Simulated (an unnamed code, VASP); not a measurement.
**Cross-check of InP between VASP and the unnamed code**

Aim: how closely do two programs agree when they are given the same cell, functional and k mesh?

Method: plane waves, with VASP 6.6.1 beside it; zone-centre phonons at PBEsol with D3(BJ), in the unnamed code.

## Step 1: Starting point

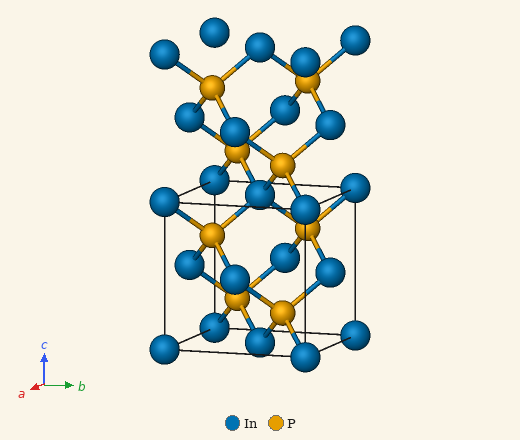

The cell as given, slightly off an axis (indium blue, phosphorus orange). 1×1×2 cells are drawn. This picture shows the conventional cell, with its axes. Bonds to atoms that aren't drawn are left out. Some periodic images of atoms are drawn too.

Coordinates:

```xyz
2
Lattice="0.0000 2.9124 2.9124 2.9124 0.0000 2.9124 2.9124 2.9124 0.0000" Properties=species:S:1:pos:R:3 pbc="T T T"
In    0.0000    0.0000    0.0000
P     4.3687    4.3687    4.3687
```

## Step 2: VASP: zone-centre phonons, PBEsol with D3(BJ)

Second derivatives magnify differences that forces hide, and they need a tight electronic threshold.

Lines of VASP's logs that name or quote its potential files are left out.

Contents of INCAR:

```
SYSTEM = InP
PREC = Accurate
ENCUT = 450
EDIFF = 1E-08
NELM = 100
ISMEAR = 0
SIGMA = 0.03
LREAL = .FALSE.
ALGO = Normal
GGA = PS
IVDW = 12
NBANDS = 15
LORBIT = 11
LWAVE = .FALSE.
LCHARG = .FALSE.
KPAR = 2
IBRION = 6
NFREE = 2
POTIM = 0.015
NSW = 1
ISIF = 2
```

Contents of POSCAR:

```
InP
1.0
    0.0000000000      2.9124339539      2.9124339539
    2.9124339539      0.0000000000      2.9124339539
    2.9124339539      2.9124339539      0.0000000000
In P
1 1
Direct
    0.0000000000      0.0000000000      0.0000000000
    0.7500000000      0.7500000000      0.7500000000
```

Contents of KPOINTS:

```
Automatic mesh
0
Gamma
6 6 6
0 0 0
```

Potentials, in the order of the species: In_d and P (PBE family, release 64).

The run is started by

```console
mpirun -np 2 vasp_std
```

Numbers of over 12 decimals in the logs are rounded to 6 here.

Output:

```text
[banner, memory and clock lines left out]
running    2 mpi-ranks, on    1 nodes
 distrk:  each k-point on    1 cores,    2 groups
 distr:  one band on    1 cores,    1 groups

 POSCAR found type information on POSCAR InP
 POSCAR found :  2 types and       2 ions
|                                                                             |
|               ----> ADVICE to this user running VASP <----                  |
|                                                                             |
|     You enforced a specific xc type in the INCAR file but a different       |
|     [... a line on the potential file left out ...]
|     I HOPE YOU KNOW WHAT YOU ARE DOING!                                     |
|                                                                             |

 LDA part: xc-table for (Slater+PW92), standard interpolation
 POSCAR, INCAR and KPOINTS ok, starting setup
 FFT: planning ... GRIDC
 FFT: planning ... GRID_SOFT
 FFT: planning ... GRID
 WAVECAR not read
 entering main loop
       N       E                     dE             d eps       ncg     rms          rms(c)
DAV:   1     0.107928235290E+03    0.10793E+03   -0.77006E+03   487   0.119E+03
DAV:   2    -0.257772519926E+01   -0.11051E+03   -0.10688E+03   529   0.300E+02
DAV:   3    -0.937528166977E+01   -0.67976E+01   -0.67713E+01   627   0.763E+01
DAV:   4    -0.954775748704E+01   -0.17248E+00   -0.17244E+00   611   0.130E+01
DAV:   5    -0.955444372447E+01   -0.66862E-02   -0.66861E-02   698   0.213E+00    0.567E+00
DAV:   6    -0.917344481866E+01    0.38100E+00   -0.60090E-01   757   0.146E+01    0.332E+00
DAV:   7    -0.913636775285E+01    0.37077E-01   -0.15751E-01   696   0.380E+00    0.113E+00
DAV:   8    -0.913364315329E+01    0.27246E-02   -0.16058E-02   623   0.160E+00    0.357E-01
DAV:   9    -0.913383819855E+01   -0.19505E-03   -0.13148E-03   664   0.454E-01    0.164E-01
DAV:  10    -0.913389140812E+01   -0.53210E-04   -0.17487E-04   747   0.152E-01    0.109E-01
DAV:  11    -0.913391781551E+01   -0.26407E-04   -0.45621E-05   566   0.813E-02    0.420E-02
DAV:  12    -0.913391698223E+01    0.83328E-06   -0.63093E-06   634   0.319E-02    0.131E-02
DAV:  13    -0.913391699417E+01   -0.11934E-07   -0.66527E-07   571   0.485E-03    0.103E-02
DAV:  14    -0.913391704427E+01   -0.50097E-07   -0.10899E-07   627   0.380E-03    0.246E-03
DAV:  15    -0.913391705252E+01   -0.82573E-08   -0.13580E-08   430   0.122E-03
   1 F= -.97420175E+01 E0= -.97420175E+01  d E =-.692297E-16
[...]
2 F= -.97410718E+01 E0= -.97410718E+01  d E =-.185272E-12
[...]
3 F= -.97410717E+01 E0= -.97410717E+01  d E =-.187337E-12
[...]
4 F= -.97410691E+01 E0= -.97410691E+01  d E =-.187272E-12
 Finite differences progress:
  Degree of freedom:   2/  2
  Displacement:        1/  2
  Total:               3/  4
 bond charge predicted
       N       E                     dE             d eps       ncg     rms          rms(c)
DAV:   1    -0.913101600796E+01    0.19531E-02   -0.28428E-01  1387   0.234E+00    0.255E-01
DAV:   2    -0.913307151316E+01   -0.20555E-02   -0.23092E-02  1886   0.102E+00    0.750E-02
DAV:   3    -0.913298285460E+01    0.88659E-04   -0.39946E-04  1590   0.171E-01    0.353E-02
DAV:   4    -0.913296892117E+01    0.13933E-04   -0.90235E-05  1878   0.859E-02    0.122E-02
DAV:   5    -0.913296922948E+01   -0.30831E-06   -0.18761E-05  1688   0.309E-02    0.845E-03
DAV:   6    -0.913296921488E+01    0.14594E-07   -0.13802E-06  1812   0.110E-02    0.424E-03
DAV:   7    -0.913296916549E+01    0.49395E-07   -0.26101E-07  1737   0.476E-03    0.125E-03
DAV:   8    -0.913296916602E+01   -0.53296E-09   -0.59854E-08  1944   0.145E-03
   5 F= -.97410692E+01 E0= -.97410692E+01  d E =-.187542E-12
 Finite differences progress:
  Degree of freedom:   2/  2
  Displacement:        2/  2
  Total:               4/  4
```

Parts of OUTCAR (step 2):

```text
ion  position               nearest neighbor table
   1  0.000  0.000  0.000-   2 2.52   2 2.52   2 2.52   2 2.52
   2  0.750  0.750  0.750-   1 2.52   1 2.52   1 2.52   1 2.52

  LATTYP: Found a face centered cubic cell.
 ALAT       =     5.8248679078

 Subroutine GETGRP returns: Found 24 space group operations
 (whereof 24 operations were pure point group operations)

The static configuration has the point symmetry T_d .

 Found     16 irreducible k-points:

   k-points           NKPTS =     16   k-points in BZ     NKDIM =     16   number of bands    NBANDS=     15

   dimension x,y,z NGX =    28 NGY =   28 NGZ =   28
   dimension x,y,z NGXF=    56 NGYF=   56 NGZF=   56

   ENCUT  =  450.0 eV  33.07 Ry    5.75 a.u.   7.12  7.12  7.12*2*pi/ulx,y,z

   NELECT =      18.0000    total number of electrons

 k-points in reciprocal lattice and weights: Automatic mesh
   0.00000000  0.00000000  0.00000000       0.005
   0.16666667  0.00000000  0.00000000       0.037
   0.33333333  0.00000000  0.00000000       0.037
   0.50000000  0.00000000  0.00000000       0.019
   0.16666667  0.16666667  0.00000000       0.028
   0.33333333  0.16666667  0.00000000       0.111
   0.50000000  0.16666667  0.00000000       0.111
  -0.33333333  0.16666667  0.00000000       0.111
  -0.16666667  0.16666667  0.00000000       0.056
[...]
-0.33333333  0.33333333  0.16666667       0.111
  -0.33333333  0.50000000  0.16666667       0.056

 Edisp (eV)   -0.60810

 average (electrostatic) potential at core
       1 -95.3136       2 -82.5463

 E-fermi :   5.4664

 k-point     1 :       0.0000    0.0000    0.0000
  band No.  band energies     occupation
    ...
      5      -8.7301      2.00000
      6      -6.3744      2.00000
      7       5.2768      2.00000
      8       5.3057      2.00000
      9       5.3328      2.00000
     10       6.0165      0.00000
     11       9.2971      0.00000
     12       9.3132      0.00000
     13       9.3310      0.00000
     14      13.7424      0.00000
    ...

 k-point     2 :       0.1667    0.0000    0.0000
  band No.  band energies     occupation
    ...
      5      -8.7295      2.00000
      6      -6.0488      2.00000
      7       3.0896      2.00000
      8       4.9579      2.00000
      9       4.9997      2.00000
     10       7.0797      0.00000
     11       9.7246      0.00000
     12       9.7578      0.00000
     13       9.7877      0.00000
     14      13.8761      0.00000
    ...

 k-point     3 :       0.3333    0.0000    0.0000
  band No.  band energies     occupation
    ...
      5      -8.7221      2.00000
      6      -5.2058      2.00000
      7       0.6396      2.00000
      8       4.4672      2.00000
      9       4.5157      2.00000
     10       6.8916      0.00000
     11      10.0621      0.00000
     12      10.1313      0.00000
     13      11.5230      0.00000
     14      14.0437      0.00000
    ...

 Edisp (eV)   -0.60810

  Total       0.00173     0.00450     0.00450     0.00000    -0.13379     0.00000
  in kB       0.05609     0.14580     0.14580     0.00000    -4.33832     0.00000
  external pressure =        0.12 kB  Pullay stress =        0.00 kB

  energy-cutoff  :      450.00
  volume of cell :       49.41
      direct lattice vectors                 reciprocal lattice vectors
     0.000000000  2.912433954  2.912433954    -0.171677713  0.171677713  0.171677713
     2.912433954  0.000000000  2.912433954     0.171677713 -0.171677713  0.171677713
     2.912433954  2.912433954  0.000000000     0.171677713  0.171677713 -0.171677713

 POSITION                                       TOTAL-FORCE (eV/Angst)
 -----------------------------------------------------------------------------------
      0.00000      0.00000      0.00000        -0.126424      0.000000      0.000000
      4.35365      4.36865      4.36865         0.126424      0.000000      0.000000
 -----------------------------------------------------------------------------------
    total drift:                               -0.000021     -0.000000      0.000000

  FREE ENERGIE OF THE ION-ELECTRON SYSTEM (eV)
  ---------------------------------------------------
  free  energy   TOTEN  =        -9.7410691732 eV

  energy  without entropy=       -9.7410691732  energy(sigma->0) =       -9.74106917

 Eigenvectors and eigenvalues of the dynamical matrix
 ----------------------------------------------------

   1 f  =    9.188252 THz    57.731492 2PiTHz  306.487106 cm-1    37.999541 meV
             X         Y         Z           dx          dy          dz
      0.000000  0.000000  0.000000     0.000000    0.460686    0.000000
      4.368651  4.368651  4.368651     0.000000   -0.887563    0.000000

   2 f  =    9.188252 THz    57.731492 2PiTHz  306.487106 cm-1    37.999541 meV
             X         Y         Z           dx          dy          dz
      0.000000  0.000000  0.000000    -0.460686    0.000000    0.000000
      4.368651  4.368651  4.368651     0.887563    0.000000    0.000000

   3 f  =    9.188252 THz    57.731492 2PiTHz  306.487106 cm-1    37.999541 meV
             X         Y         Z           dx          dy          dz
      0.000000  0.000000  0.000000     0.000000    0.000000   -0.460686
      4.368651  4.368651  4.368651     0.000000    0.000000    0.887563

   4 f/i=    0.002464 THz     0.015479 2PiTHz    0.082174 cm-1     0.010188 meV
             X         Y         Z           dx          dy          dz
      0.000000  0.000000  0.000000     0.887563    0.000000    0.000000
      4.368651  4.368651  4.368651     0.460686    0.000000    0.000000

   5 f/i=    0.002464 THz     0.015479 2PiTHz    0.082174 cm-1     0.010188 meV
             X         Y         Z           dx          dy          dz
      0.000000  0.000000  0.000000     0.000000   -0.887563    0.000000
      4.368651  4.368651  4.368651     0.000000   -0.460686    0.000000

   6 f/i=    0.002464 THz     0.015479 2PiTHz    0.082174 cm-1     0.010188 meV
             X         Y         Z           dx          dy          dz
      0.000000  0.000000  0.000000     0.000000    0.000000    0.887563
      4.368651  4.368651  4.368651     0.000000    0.000000    0.460686

 ELASTIC MODULI CONTR FROM IONIC RELAXATION (kBar)
 Direction    XX          YY          ZZ          XY          YZ          ZX
 --------------------------------------------------------------------------------
 XX          -0.0000     -0.0000     -0.0000      0.0000      0.0000     -0.0000
 YY          -0.0000     -0.0000     -0.0000      0.0000      0.0000     -0.0000
 ZZ          -0.0000     -0.0000     -0.0000      0.0000      0.0000     -0.0000
 XY           0.0000      0.0000      0.0000   -306.8001      0.0000      0.0000
 YZ           0.0000      0.0000      0.0000      0.0000   -306.8001      0.0000
 ZX          -0.0000     -0.0000     -0.0000      0.0000      0.0000   -306.8001
 --------------------------------------------------------------------------------

 total charge
# of ion       s       p       d       tot
------------------------------------------
    1        0.829   0.797   9.904  11.530
    2        1.025   1.492   0.000   2.517
--------------------------------------------------
tot          1.853   2.290   9.904  14.047

[... 3 further parts left out ...]
```

## Step 3: unnamed code: zone-centre phonons, PBEsol with D3(BJ)

The unnamed code runs on its default PAW (the set named soft_2) files.

The same cell, functional, mesh and smearing now go to the unnamed code, which takes its cutoff from its data sets.

Contents of input.yaml:

```yaml
crystal:
  lattice:
    - [0.0, 2.9124339539, 2.9124339539]
    - [2.9124339539, 0.0, 2.9124339539]
    - [2.9124339539, 2.9124339539, 0.0]
  atoms:
    - { symbol: In, position: [0.0, 0.0, 0.0] }
    - { symbol: P, position: [0.75, 0.75, 0.75] }
hamiltonian:
  xc: pbesol
  pseudopotentials: { kind: paw }
  dispersion: d3bj
kpoints:
  mp_grid: { grid: [6, 6, 6] }
scf:
  occupations: { method: gaussian, width: 0.03 }
phonons:
  method: dfpt
  qpoints: [[0, 0, 0]]
```

The run is started by

```console
dft run input.yaml --threads 4 --pin off --max-ram 9216MiB --backend cpu --events-out ev --progress --plain --runs-dir out
```

Output:

```text
zone centre: on kpoints.mp_grid the ground state, and the responses unless they are solved on pairs of k-points, stand on 30 of the mesh's 216 k-points, reduced under 8 symmetry operations, with k and −k counted as one. Each operation leaves every solved displacement unchanged or reverses it
Engine: dft, aarch64-unknown-linux-gnu
Pseudopotentials: kind: paw
Pseudopotential: In, paw, valence charge 13, recommended cutoff 420 eV (normal), In.paw
Pseudopotential: P, paw, valence charge 5, recommended cutoff 420 eV (normal), P.paw
Functional definition: PBEsol
  exchange = pbesol_x
  correlation = pbesol_c
Crystal: 2 atoms, lattice volume = 49.408 Å³
Basis set: ecut = 420 eV, 941 PW (Γ), exchange–correlation on 60×60×60 points (8 copies of the dense FFT grid, shifted against one another)
Bands: 13, of which v1, the nominal top of the filled ones, is band 9 counted from 1 (8 counted from 0)
Symmetry: 24 space group operations
k-points: 30 of 216 (irreducible under 8 space group operations, time reversal used)
Non-local potential: In, projectors of the file, l = 0: 2, l = 1: 2, l = 2: 2, l = 3: 2
Non-local potential: P, projectors of the file, l = 0: 2, l = 1: 2, l = 2: 2
PAW form: soft (Blöchl's): semilocal exchange-correlation on the pseudo side does not see the compensation charge
PAW frozen core: In, regenerated for the run's functional, and the local potential with it (the file was generated under x = pbe(κ = 0.804, μ = 0.219515), c = pbe(β = 0.066725))
PAW frozen core: P, regenerated for the run's functional, and the local potential with it (the file was generated under x = pbe(κ = 0.804, μ = 0.219515), c = pbe(β = 0.066725))
PAW one-centre angular grid: In, 590 points (default); XC on 64 Gauss nodes
PAW one-centre angular grid: P, 110 points (default); XC on 64 Gauss nodes
Initial density: superposition of atomic densities (neutral atoms: chi_scale 0, normalization atom), corrected by the library's trained network
Initial wavefunctions: pseudopotential atomic-orbital guess
Functional: x = pbesol(κ = 0.804, μ = 0.123457), c = pbesol(β = 0.046)
SCF iter   1: F=—  HF=-6266.462351 eV  |F-HF|=—  |Δ(HF+E_count)|=         —  Δρ=5.11e-3  dr2=2.26e-2  ethr=1.77e-3  ⟨swp⟩=6.6  Hψ=2667  notcnv=0
preconditioner: auto → none  [insulator: Δε(μ)=0.673 eV  Ē_g=14.707 eV  σ=0.030 eV  W_gap=1.00  n_scr=14 (ndim 8)  ℏωp=22.4 eV  f_vac=0.017  D(μ)=0.00/eV (n_scr^D=0)  ε∞_Penn≈3.3]
SCF iter   2: F=—  HF=-6266.453823 eV  |F-HF|=—  |Δ(HF+E_count)|=   8.53e-3  Δρ=1.76e-3  dr2=1.35e-3  ethr=1.26e-4  ⟨swp⟩=3.2  Hψ=925  notcnv=0
SCF iter   3: F=—  HF=-6266.453466 eV  |F-HF|=—  |Δ(HF+E_count)|=   3.57e-4  Δρ=4.74e-4  dr2=1.30e-4  ethr=7.52e-6  ⟨swp⟩=2.0  Hψ=734  notcnv=0
SCF iter   4: F=—  HF=-6266.453475 eV  |F-HF|=—  |Δ(HF+E_count)|=   9.24e-6  Δρ=2.01e-4  dr2=1.42e-5  ethr=7.20e-7  ⟨swp⟩=2.2  Hψ=489  notcnv=0
SCF iter   5: F=—  HF=-6266.453487 eV  |F-HF|=—  |Δ(HF+E_count)|=   1.16e-5  Δρ=2.89e-5  dr2=4.11e-7  ethr=7.88e-8  ⟨swp⟩=2.4  Hψ=520  notcnv=0
SCF iter   6: F=—  HF=-6266.453483 eV  |F-HF|=—  |Δ(HF+E_count)|=   3.61e-6  Δρ=4.77e-6  dr2=7.81e-9  ethr=2.28e-9  ⟨swp⟩=2.9  Hψ=716  notcnv=0
SCF iter   7: F=—  HF=-6266.453483 eV  |F-HF|=—  |Δ(HF+E_count)|=   4.57e-9  Δρ=5.10e-7  dr2=1.20e-10  ethr=4.34e-11  ⟨swp⟩=2.3  Hψ=591  notcnv=0
SCF iter   8: F=—  HF=-6266.453483 eV  |F-HF|=—  |Δ(HF+E_count)|=  1.82e-12  Δρ=2.40e-7  dr2=2.53e-11  ethr=1.00e-12  ⟨swp⟩=8.3  Hψ=2307  notcnv=0
SCF iter   9: F=-6266.453483 eV  HF=-6266.453483 eV  |F-HF|=0.00e0  |Δ(HF+E_count)|=  1.00e-11  Δρ=1.08e-8  dr2=7.56e-14  ethr=1.00e-12  ⟨swp⟩=5.9  Hψ=1638  notcnv=0
SCF 1 converged in 9 iterations: F = -6266.453483 eV  dr2 = 7.56e-14
  greatest PAW one-centre occupation: 0.981 electrons in one spin orbital (limit 2), on the In atom at site 0 (counted from 0), in its partial waves of l = 2
DFPT response loops at Γ: preconditioner auto → none (the input reference at scf.mixing.eps_inf says where Resta's filter doesn't serve); β = 0.50; Broyden in place of MSR1
SCF converged after 9 iterations
Free energy (F): -6266.453483 eV
Harris-Foulkes:  -6266.453483 eV  (|F-HF|=0.00e0)
Internal energy: -6266.453483 eV  (E = F + TS)
E sigma→0 (E₀):  -6266.453483 eV
Fermi energy:    7.496365 eV
--- Per-component energies (eV) ---
  E_band       = -50.411437
  E_kinetic    = 314.332335
  E_local      = -1387.865502  (includes V_loc(G=0)·N_el)
  E_nonlocal   = 402.885911
  E_hartree    = 546.368961
  E_xc         = -274.464213
  E_vxc        = -160.629304  (∫ρ·V_xc dr)
  E_paw        = -4639.104295  (= ΣΔE_a)
  E_vpaw       = -311.872827  (= ΣTr[D̂ρ^β])
  E_aug_tail   = 0.000029  (compensation charges beyond the density's cutoff)
  E_ewald      = -1228.280431
  E_disp       = -0.608277  (pairwise vdW)
  E_core_change = 0.281999  (= ΣΔE_core)
  E_smearing   = -0.000000  (= −TS)
  E_closure    = 0.000000  (closes the sum)
  Σ components = -6266.453483   (vs F -6266.453483, Δ=0.00e0)
--- Band table (eV; the first three rows and the last of 30) ---
  k-point 0: bands = [... 5 lower, -4.5374, 7.1391, 7.1391, 7.1391, 7.8522, 11.1434, 11.1434, 11.1434]
  k-point 1: bands = [... 5 lower, -4.2117, 4.9083, 6.8190, 6.8190, 8.9224, 11.5683, 11.5974, 11.5974]
  k-point 2: bands = [... 5 lower, -3.3668, 2.4553, 6.3278, 6.3278, 8.7421, 11.9337, 11.9337, 13.3568]
  k-point 29: bands = [... 5 lower, -1.9732, 1.3545, 4.2105, 4.2242, 10.3027, 10.7214, 13.8939, 14.1489]
--- Phonons (Γ-DFPT): 2 representative perturbations + reference, on 30 of 216 k-points (Σ response iterations 6) ---
  k mesh reduced under 8 symmetry operations, with k and −k counted as one. Each operation leaves every solved displacement unchanged or reverses it
  ASR residual: 2.771e-5 → 0.000e0 eV/Å²; symmetrization residual: 5.598e-6 eV/Å²
  pairwise dispersion correction: d3bj (s6 = 1.0, s8 = 2.9491, a1 = 0.4466, a2_bohr = 6.1742), with the weights of each atom's references fixed at the reference crystal's, and the forces and stress that the weights' published response gives there kept as a pressure on the atom's counted neighbours (hamiltonian.dispersion)
  ASR residual per site (eV/Å²): 2.77e-5 1.82e-5
  Γ frequencies (cm⁻¹): 0.00 0.00 0.00 307.47 307.47 307.47
  non-analytic LO–TO correction: not included (Born effective charges unavailable; polar crystals: no LO–TO splitting at Γ)
--- Phonons (arbitrary-q DFPT): 1 explicit q-point ---
  q = [0, 0, 0] (of the zone-centre solve; hermiticity 1.32e-6, symmetrization 7.04e-14): -0.00 -0.00 0.00 307.47 307.47 307.47
  sum rule: each row above includes the acoustic sum rule's correction from the zone centre's row sums; it moved no ω² by more than (0.40 cm⁻¹)²
```

The job ended after 4.2 s (4 threads of Arm Neoverse N1, shared host; peak memory 0.39 GiB; 13 s of CPU time).

## Step 4: Differences

Known differences besides the PAW data sets themselves: the cutoff is 420 eV in the unnamed code and 450 eV in VASP; the unnamed code makes its cores anew for this functional, VASP keeps those of its PBE data sets; VASP leaves aspherical gradient terms in its spheres out (LASPH is not set), the unnamed code keeps them; the unnamed code takes the dispersion share of the force constants at frozen C6 weights, VASP differentiates the full forces; VASP uses finite displacements, the unnamed code perturbation theory. Total energies have different zeros and are not compared.

Compared:

| quantity | unnamed code | VASP | difference |
| --- | --- | --- | --- |
| mode 4 to 6 (cm⁻¹) | 307.5 | 306.5 | +0.32 % |

## Step 5: What came out

```json
{
 "difference in mode 4 to 6 (zone-centre phonons, PBEsol with D3(BJ))": "0.32 %"
}
```

The difference in mode 4 to 6 is 0.32 % (zone-centre phonons, PBEsol with D3(BJ)), within the 3 % picked in this series as the mark of a large difference. How closely two codes agree says nothing of how well the functional describes the real material.

[Lines on the potential files, build, host, timing and source positions are cut from VASP's logs without a mark.]

[Logs are printed without paths, hosts, clocks, repeated set-up lines and the standing remarks that a program may print on its own settings, such as how far it seeks lower states.]

[Hosts, paths, dates, database ids (printed as entryN), source tags and the programs' standing remarks are cut or masked in the printed files.]
